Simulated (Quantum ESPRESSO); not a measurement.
**Ni3Sn2S2: which magnetic order is lowest**

A self-consistent run ends on one state, which hangs on the start. Several orders of Ni3Sn2S2 are started in Quantum ESPRESSO and their energies compared.

Main program and level: Quantum ESPRESSO 7.5; PBEsol; plane waves with GBRV 1.5 PBEsol potentials, no spin-orbit coupling.

## Step 1: Set-up

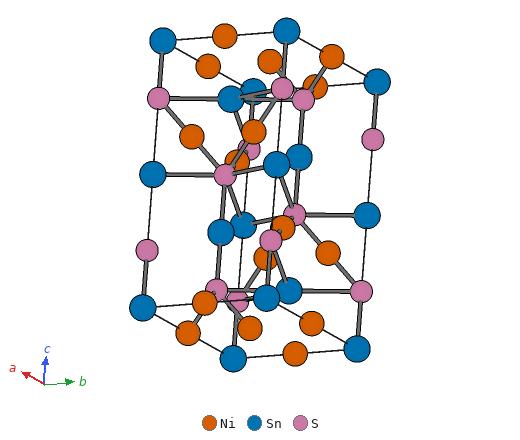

Start, viewed from a free direction; nickel orange, tin blue, sulfur pink. This picture shows the conventional cell, with its axes. Bonds to atoms that aren't drawn are left out. Some periodic images of atoms are drawn too.

The cell comes from the Crystallography Open Database.

## Step 2: Run 1 (ferro +++)

The signs are those of the starting moments on the seeded atoms, the atoms that are given a moment.

File pw.in:

```
&CONTROL
  calculation = 'scf'
  prefix = 'pwscf'
  outdir = './tmp'
  pseudo_dir = './pseudo'
  disk_io = 'nowf'
/
&SYSTEM
  ibrav = 0
  celldm(1) = 8
  nat = 7
  ntyp = 3
  ecutwfc = 40
  ecutrho = 280
  nbnd = 61
  occupations = 'smearing'
  smearing = 'fd'
  degauss = 0.00734986
  nspin = 2
  starting_magnetization(1) = 0.0556
  starting_magnetization(2) = 0
  starting_magnetization(3) = 0
/
&ELECTRONS
  conv_thr = 1.4d-08
  electron_maxstep = 150
  mixing_beta = 0.3
/
ATOMIC_SPECIES
Ni     58.6934 ni_pbesol_v1.4.uspp.F.UPF
Sn    118.7100 sn_pbesol_v1.4.uspp.F.UPF
S      32.0600 s_pbesol_v1.4.uspp.F.UPF
CELL_PARAMETERS alat
   0.6448038326665    0.3722776663536    1.0368775865059
  -0.6448038326665    0.3722776663536    1.0368775865059
   0.0000000000000   -0.7445553327309    1.0368775865059
ATOMIC_POSITIONS crystal
Ni      0.0000000000    0.5000000000    0.5000000000
Ni      0.5000000000    0.0000000000    0.5000000000
Ni      0.5000000000    0.5000000000    0.0000000000
Sn      0.5000000000    0.5000000000    0.5000000000
Sn      0.0000000000    0.0000000000    0.0000000000
S       0.2150000000    0.2150000000    0.2150000000
S       0.7850000000    0.7850000000    0.7850000000
K_POINTS automatic
8 8 8 0 0 0
```

Launch:

```
> OMP_NUM_THREADS=1 mpirun -n 4 pw.x -nk 4 -in pw.in > pw.out
```

The program printed:

```text
Program PWSCF v.7.5 starts

     Message from routine setup:
     using ibrav=0 with symmetry is DISCOURAGED, use correct ibrav instead

     K-points division:     npool     =       4
     Subspace diagonalization in iterative solution of the eigenvalue problem:

     G-vector sticks info
     --------------------
     sticks:   dense  smooth     PW     G-vecs:    dense   smooth      PW
     Sum        2033    1155    353                60567    26127    4369

     Using Slab Decomposition

     bravais-lattice index     =            0
     lattice parameter (alat)  =       8.0000  a.u.
     unit-cell volume          =     764.6158 (a.u.)^3
     number of atoms/cell      =            7
     number of atomic types    =            3
     number of electrons       =        94.00
     number of Kohn-Sham states=           61
     kinetic-energy cutoff     =      40.0000  Ry
     charge density cutoff     =     280.0000  Ry
     scf convergence threshold =      1.4E-08
     mixing beta               =       0.3000
     number of iterations used =            8  plain     mixing
     Exchange-correlation= SLA  PW   PSX  PSC
                           (   1   4  10   8   0   0   0)

     celldm(1)=   8.000000  celldm(2)=   0.000000  celldm(3)=   0.000000
     celldm(4)=   0.000000  celldm(5)=   0.000000  celldm(6)=   0.000000

     crystal axes: (cart. coord. in units of alat)
               a(1) = (   0.644804   0.372278   1.036878 )
               a(2) = (  -0.644804   0.372278   1.036878 )
               a(3) = (   0.000000  -0.744555   1.036878 )

     reciprocal axes: (cart. coord. in units 2 pi/alat)
               b(1) = (  0.775430  0.447695  0.321478 )
               b(2) = ( -0.775430  0.447695  0.321478 )
               b(3) = (  0.000000 -0.895389  0.321478 )

     PseudoPot. # 1 for Ni read from file:
     ni_pbesol_v1.4.uspp.F.UPF
     Pseudo is Ultrasoft + core correction, Zval = 18.0
     Generated by new atomic code, or converted to UPF format
     Using radial grid of  865 points,  6 beta functions with:
                l(1) =   0
                l(2) =   0
                l(3) =   1
                l(4) =   1
                l(5) =   2
                l(6) =   2
     Q(r) pseudized with 10 coefficients,  rinner =    0.980   0.980   0.980
                                                       0.980   0.980

     PseudoPot. # 2 for Sn read from file:
     sn_pbesol_v1.4.uspp.F.UPF
     Pseudo is Ultrasoft + core correction, Zval = 14.0
     Generated by new atomic code, or converted to UPF format
     Using radial grid of  891 points,  6 beta functions with:
                l(1) =   0
                l(2) =   0
                l(3) =   1
                l(4) =   1
                l(5) =   2
                l(6) =   2
     Q(r) pseudized with  8 coefficients,  rinner =    1.350   1.350   1.350
                                                       1.350   1.350

     PseudoPot. # 3 for S  read from file:
     s_pbesol_v1.4.uspp.F.UPF
     Pseudo is Ultrasoft + core correction, Zval =  6.0
     Generated by new atomic code, or converted to UPF format
     Using radial grid of  907 points,  6 beta functions with:
                l(1) =   0
                l(2) =   0
                l(3) =   1
                l(4) =   1
                l(5) =   2
                l(6) =   2
     Q(r) pseudized with  8 coefficients,  rinner =    1.300   1.300   1.300
                                                       1.300   1.300

     atomic species   valence    mass     pseudopotential
     Ni               18.00    58.69340     Ni( 1.00)
     Sn               14.00   118.71000     Sn( 1.00)
     S                 6.00    32.06000     S ( 1.00)

     Starting magnetic structure
     atomic species   magnetization
     Ni              0.056
     Sn              0.000
     S               0.000

     12 Sym. Ops., with inversion, found

   Cartesian axes

     site n.     atom                  positions (alat units)
         1        Ni     tau(   1) = (  -0.3224019  -0.1861388   1.0368776  )
         2        Ni     tau(   2) = (   0.3224019  -0.1861388   1.0368776  )
         3        Ni     tau(   3) = (   0.0000000   0.3722777   1.0368776  )
         4        Sn     tau(   4) = (   0.0000000  -0.0000000   1.5553164  )
         5        Sn     tau(   5) = (   0.0000000   0.0000000   0.0000000  )
         6        S      tau(   6) = (   0.0000000  -0.0000000   0.6687860  )
         7        S      tau(   7) = (  -0.0000000  -0.0000000   2.4418467  )

     number of k points=    65  Fermi-Dirac smearing, width (Ry)=  0.0073
                       cart. coord. in units 2pi/alat
        k(    1) = (   0.0000000   0.0000000   0.0000000), wk =   0.0019531
        k(    2) = (   0.0000000  -0.1119236   0.0401848), wk =   0.0117188
        k(    3) = (   0.0000000  -0.2238473   0.0803695), wk =   0.0117188
        k(    4) = (   0.0000000  -0.3357709   0.1205543), wk =   0.0117188
        k(    5) = (   0.0000000   0.4476945  -0.1607390), wk =   0.0058594
        [... 60 further k-points ...]

     Dense  grid:    60567 G-vectors     FFT dimensions: (  60,  60,  60)

     Smooth grid:    26127 G-vectors     FFT dimensions: (  45,  45,  45)

     Check: negative core charge=   -0.000007
     Generating pointlists ...
     new r_m :   0.2160 (alat units)  1.7276 (a.u.) for type    1
     new r_m :   0.2633 (alat units)  2.1062 (a.u.) for type    2
     new r_m :   0.2160 (alat units)  1.7276 (a.u.) for type    3

     Initial potential from superposition of free atoms

     starting charge      85.9998, renormalised to      94.0000
     Starting wfcs are   65 randomized atomic wfcs

     Self-consistent Calculation

     iteration #  1     ecut=    40.00 Ry     beta= 0.30
     Davidson diagonalization with overlap
     ethr =  1.00E-02,  avg # of iterations =  7.6

     total energy              =   -1345.76038006 Ry
     estimated scf accuracy    <     152.61602527 Ry

     total magnetization       =     0.39 Bohr mag/cell
     absolute magnetization    =     0.46 Bohr mag/cell

     iteration #  2     ecut=    40.00 Ry     beta= 0.30
     Davidson diagonalization with overlap
     ethr =  1.00E-02,  avg # of iterations =  3.4

     total energy              =   -1394.08224288 Ry
     estimated scf accuracy    <      70.47687937 Ry

     total magnetization       =     0.14 Bohr mag/cell
     absolute magnetization    =     0.16 Bohr mag/cell

     iteration #  3     ecut=    40.00 Ry     beta= 0.30
     Davidson diagonalization with overlap
     ethr =  1.00E-02,  avg # of iterations =  2.0

     total energy              =   -1392.30847094 Ry
     estimated scf accuracy    <      14.44448779 Ry

     total magnetization       =     0.10 Bohr mag/cell
     absolute magnetization    =     0.18 Bohr mag/cell

     [... further iterations left out ...]

     iteration # 14     ecut=    40.00 Ry     beta= 0.30
     Davidson diagonalization with overlap
     ethr =  6.28E-08,  avg # of iterations =  1.1

     total energy              =   -1395.32148139 Ry
     estimated scf accuracy    <       0.00000085 Ry

     total magnetization       =     0.00 Bohr mag/cell
     absolute magnetization    =     0.01 Bohr mag/cell

     iteration # 15     ecut=    40.00 Ry     beta= 0.30
     Davidson diagonalization with overlap
     ethr =  9.00E-10,  avg # of iterations =  4.5

     total energy              =   -1395.32148194 Ry
     estimated scf accuracy    <       0.00000073 Ry

     total magnetization       =     0.00 Bohr mag/cell
     absolute magnetization    =     0.00 Bohr mag/cell

     iteration # 16     ecut=    40.00 Ry     beta= 0.30
     Davidson diagonalization with overlap
     ethr =  7.74E-10,  avg # of iterations =  2.0

     total energy              =   -1395.32148215 Ry
     estimated scf accuracy    <       0.00000004 Ry

     total magnetization       =     0.00 Bohr mag/cell
     absolute magnetization    =     0.00 Bohr mag/cell

     iteration # 17     ecut=    40.00 Ry     beta= 0.30
     Davidson diagonalization with overlap
     ethr =  4.72E-11,  avg # of iterations =  2.4

     Magnetic moment per site  (integrated on atomic sphere of radius R)
     atom   1 (R=0.216)  charge= 16.1271  magn=  0.0001
     atom   2 (R=0.216)  charge= 16.1271  magn=  0.0001
     atom   3 (R=0.216)  charge= 16.1271  magn=  0.0001
     atom   4 (R=0.263)  charge= 11.4013  magn=  0.0000
     atom   5 (R=0.263)  charge= 11.4129  magn= -0.0000
     atom   6 (R=0.216)  charge=  3.5475  magn=  0.0000
     atom   7 (R=0.216)  charge=  3.5475  magn=  0.0000

     End of self-consistent calculation

     Number of k-points >= 100: set verbosity='high' to print the bands.

     the Fermi energy is    13.0774 ev

!    total energy              =   -1395.32148222 Ry
     estimated scf accuracy    <          5.5E-09 Ry
     smearing contrib. (-TS)   =      -0.00919269 Ry
     internal energy E=F+TS    =   -1395.31228953 Ry

     The total energy is F=E-TS. E is the sum of the following terms:
     one-electron contribution =    -952.89312088 Ry
     hartree contribution      =     532.79790261 Ry
     xc contribution           =    -207.78589413 Ry
     ewald contribution        =    -767.43117712 Ry

     total magnetization       =     0.00 Bohr mag/cell
     absolute magnetization    =     0.00 Bohr mag/cell

     convergence has been achieved in  17 iterations

=------------------------------------------------------------------------------=
   JOB DONE.
=------------------------------------------------------------------------------=
```

Elapsed: 5.5 min, on 4 MPI ranks of Arm Neoverse V1, shared host; peak memory 0.91 GiB; 22 min of CPU time.

Spin moment in the atom's sphere by atom:

```csv
atom,spin moment in the atom's sphere (μB)
Ni1,0.0001
Ni2,0.0001
Ni3,0.0001
Sn4,0.0000
Sn5,0.0000
S6,0.0000
S7,0.0000
```

Read from the output:

- smearing term TS: 0.1251 eV
- magnetization: 0 μB
- absolute magnetization: 0 μB
- final state: non-magnetic

(Part 1 of 2 ends here.)

[Logs and program files are shortened in this print: banners, set-up blocks, solver, clock and traceback lines can be left out without a mark of their own.]

[Logs are printed without paths, hosts, clocks, repeated set-up lines and the standing remarks that a program may print on its own settings, such as how far it seeks lower states.]

[Hosts, paths, dates, database ids (printed as entryN), source tags and the programs' standing remarks are cut or masked in the printed files.]

[Where a cell is said to come from a database of computed structures, the database is the Materials Project.]
